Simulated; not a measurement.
## Run report: Mg, single-point calculation

- system: Mg (I4/mmm, 1 atom in the cell)
- method: DFT PBEsol, scalar-relativistic, plane waves, PAW, no spin polarisation

The structure derives from a Materials Project entry. Figures and captions count atoms from 1; the log counts them from 0 in places.

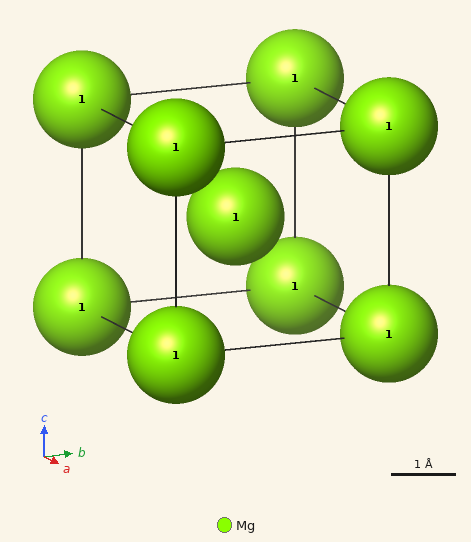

Figure 1. The structure (spheres-only view of the cell 2 times as large as that of the calculation, set on its symmetry axes, seen slightly off an axis; atoms are numbered from 1 in the order of the input).

Input
```yaml
crystal:
  lattice:
    - [-1.83599163, 1.83599163, 1.67940402]
    - [1.83599163, -1.83599163, 1.67940402]
    - [1.83599163, 1.83599163, -1.67940402]
  atoms:
    - { symbol: Mg, position: [0.0, 0.0, 0.0] }
basis:
  ecutwfc: 420
  fft_grid_basis: typed
kpoints:
  mp_grid: { grid: [14, 14, 14] }
hamiltonian:
  xc: pbesol
  pseudopotentials: { kind: paw }
scf:
  occupations: { method: gaussian, width: 0.05 }
output:
  forces: true
  stress: true
  eigenvalues: true
  bader: true
  write_density: true
  volumetric_format: npy
```

Hardware: 1 thread of Arm Neoverse N1, 98 GiB of memory available, shared host.

Launch command:
```bash
dft run input.yaml --threads 1 --pin off --max-ram 2560MiB --backend cpu --events-out ev --progress --plain --runs-dir out
```

Log
```
Engine: dft, aarch64-unknown-linux-gnu
Pseudopotentials: kind: paw
Pseudopotential: Mg, paw, valence charge 10, recommended cutoff 420 eV (normal), Mg.paw
Functional definition: PBEsol
  exchange = pbesol_x
  correlation = pbesol_c
Crystal: 1 atoms, lattice volume = 22.644 Å³
Basis set: ecut = 420 eV, 433 PW (Γ), exchange–correlation on 48×48×48 points (8 copies of the dense FFT grid, shifted against one another)
Bands: 9, of which v1, the nominal top of the filled ones, is band 5 counted from 1 (4 counted from 0)
Symmetry: 16 space group operations
Space group: I4/mmm (ITA 139), of the structure as read, at distance tolerance 2.8e-5 Å
k-points: 244 of 2744
Non-local potential: Mg, projectors of the file, l = 0: 3, l = 1: 2, l = 2: 1
PAW form: soft (Blöchl's): semilocal exchange-correlation on the pseudo side does not see the compensation charge
PAW frozen core: Mg, regenerated for the run's functional, and the local potential with it (the file was generated under x = pbe(κ = 0.804, μ = 0.2195149727645171), c = pbe(β = 0.06672455060314922))
PAW one-centre angular grid: Mg, 110 points (default); XC on 64 Gauss nodes
Initial density: superposition of atomic densities (neutral atoms: chi_scale 0, normalization atom), corrected by the library's trained network
Initial wavefunctions: pseudopotential atomic-orbital guess
Functional: x = pbesol(κ = 0.804, μ = 0.12345679012345678), c = pbesol(β = 0.046)
SCF iter   1: F=—  HF=-1912.021845 eV  |F-HF|=—  |Δ(HF+E_count)|=         —  Δρ=1.94e-3  dr2=3.61e-4  ethr=1.77e-3  ⟨swp⟩=5.9  Hψ=15747  notcnv=0
preconditioner: auto → none  [metal: Δε(μ)=0.037 eV  Ē_g=10.086 eV  σ=0.050 eV  W_gap=0.39  n_scr=0 (ndim 8)  ℏωp=11.0 eV  f_vac=0.000  D(μ)=0.53/eV (n_scr^D=0)]
SCF iter   2: F=—  HF=-1912.021426 eV  |F-HF|=—  |Δ(HF+E_count)|=   4.19e-4  Δρ=5.31e-4  dr2=2.66e-5  ethr=3.61e-6  ⟨swp⟩=2.4  Hψ=5400  notcnv=0
SCF iter   3: F=—  HF=-1912.021401 eV  |F-HF|=—  |Δ(HF+E_count)|=   2.49e-5  Δρ=8.32e-5  dr2=8.98e-7  ethr=2.66e-7  ⟨swp⟩=2.0  Hψ=3397  notcnv=0
iter 4 did not close the SCF: its close was put off for the readings that it lacked (scf_convergence_deferred on its scf_iter line)
SCF iter   4: F=-1912.021401 eV  HF=-1912.021401 eV  |F-HF|=8.79e-8  |Δ(HF+E_count)|=   4.57e-7  Δρ=2.29e-5  dr2=6.17e-8  ethr=8.98e-9  ⟨swp⟩=2.0  Hψ=3191  notcnv=0
iter 5 did not close the SCF: its close was put off for the readings that it lacked (scf_convergence_deferred on its scf_iter line)
SCF iter   5: F=-1912.021401 eV  HF=-1912.021401 eV  |F-HF|=4.73e-9  |Δ(HF+E_count)|=   5.31e-8  Δρ=5.83e-6  dr2=6.15e-9  ethr=6.17e-10  ⟨swp⟩=2.0  Hψ=3354  notcnv=0
SCF iter   6: F=-1912.021401 eV  HF=-1912.021401 eV  |F-HF|=1.64e-11  |Δ(HF+E_count)|=   3.33e-9  Δρ=3.14e-7  dr2=1.61e-11  ethr=6.15e-11  ⟨swp⟩=1.8  Hψ=7402  notcnv=0
SCF 1 converged in 6 iterations: F = -1912.021401 eV  dr2 = 1.61e-11
  greatest PAW one-centre occupation: 1.000 electrons in one spin orbital (limit 2), on the Mg atom at site 0 (counted from 0), in its partial waves of l = 0
```

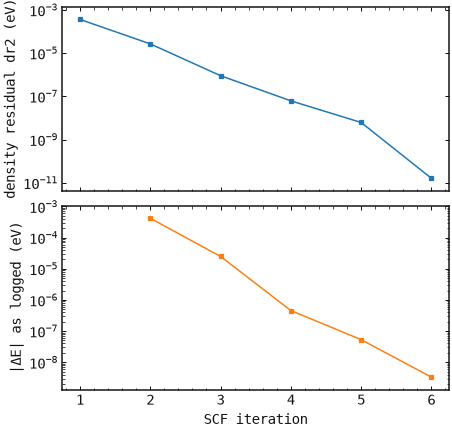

Figure 2. Convergence of the self-consistent field: density residual dr2 and size of the energy change against the SCF iteration. The residual falls at every step.

```
SCF converged after 6 iterations
Free energy (F): -1912.021401 eV
Harris-Foulkes:  -1912.021401 eV  (|F-HF|=1.64e-11)
Internal energy: -1912.020734 eV  (E = F + TS)
E sigma→0 (E₀):  -1912.021068 eV
Entropy (-TS):   -0.000667 eV (-0.667 meV/atom)
Fermi energy:    5.717740 eV
--- Per-component energies (eV) ---
  E_band       = -355.196262
  E_kinetic    = 74.925412
  E_local      = -1614.968278  (includes V_loc(G=0)·N_el)
  E_nonlocal   = 96.386564
  E_hartree    = 575.946034
  E_xc         = -28.149040
  E_vxc        = -36.494812  (∫ρ·V_xc dr)
  E_paw        = -281.299320  (= ΣΔE_a)
  E_vpaw       = -26.937336  (= ΣTr[D̂ρ^β])
  E_aug_tail   = -0.000002  (compensation charges beyond the density's cutoff)
  E_ewald      = -734.920965
  E_core_change = 0.058862  (= ΣΔE_core)
  E_smearing   = -0.000667  (= −TS)
  E_closure    = -0.000000  (closes the sum)
  Σ components = -1912.021401   (vs F -1912.021401, Δ=0.00e0)
--- Forces (eV/Å), atoms counted from 1 ---
  atom   1  Mg     0.00000000     0.00000000     0.00000000
  max |Σ_I F_I| component: 4.93e-32 eV/Å
--- Stress (GPa, compression-positive) ---
       -0.323882       0.000000      -0.000000
        0.000000      -0.323882      -0.000000
        0.000000      -0.000000       0.050950
  P = ⅓ Tr σ = -0.1989 GPa (-1.989 kbar)
--- Band table (eV; the first three rows and the last of 244) ---
  k-point 0: bands = ["-69.9384", "-36.8646", "-36.8646", "-36.8561", "-1.2662", "17.6979", "19.5524", "19.5524", "19.8869"]
  k-point 1: bands = ["-69.9382", "-36.8663", "-36.8645", "-36.8566", "-1.1517", "16.3875", "19.0526", "19.0799", "19.1398"]
  k-point 2: bands = ["-69.9378", "-36.8712", "-36.8643", "-36.8581", "-0.8090", "14.0823", "18.1273", "18.2903", "18.9981"]
  k-point 243: bands = ["-69.9323", "-36.8925", "-36.8925", "-36.8781", "8.9490", "8.9490", "9.3238", "9.9003", "11.1058"]
--- Bader charges: 1 site ---
  site symbol  charge [e]  shift [e]
     0     Mg      0.0000     0.0000
  estimated error of the sums over rays = 6.7e-8 e
```

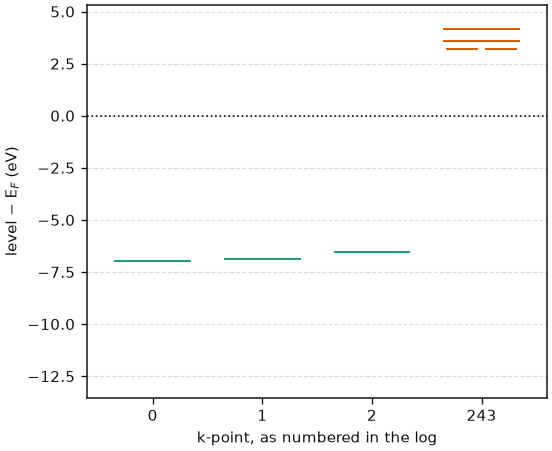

Figure 3. Kohn–Sham levels near the Fermi level (dotted) at the few k-points that the log prints; levels within 0.02 eV of each other stand side by side. The system is metallic on the full mesh.

Summary

| quantity | value |
| --- | --- |
| outcome | converged |
| space group (tolerance 0.01 Å) | I4/mmm (139) |
| electrons treated | 10 |
| free energy | −1912.0214 eV |
| Fermi energy | 5.718 eV |
| gap on the k-point mesh | none (metallic) |
| pressure | −0.20 GPa |
| largest force (length of the vector) | under 0.001 eV/Å |
| wall time | 10 s |
| peak memory | 0.29 GiB |
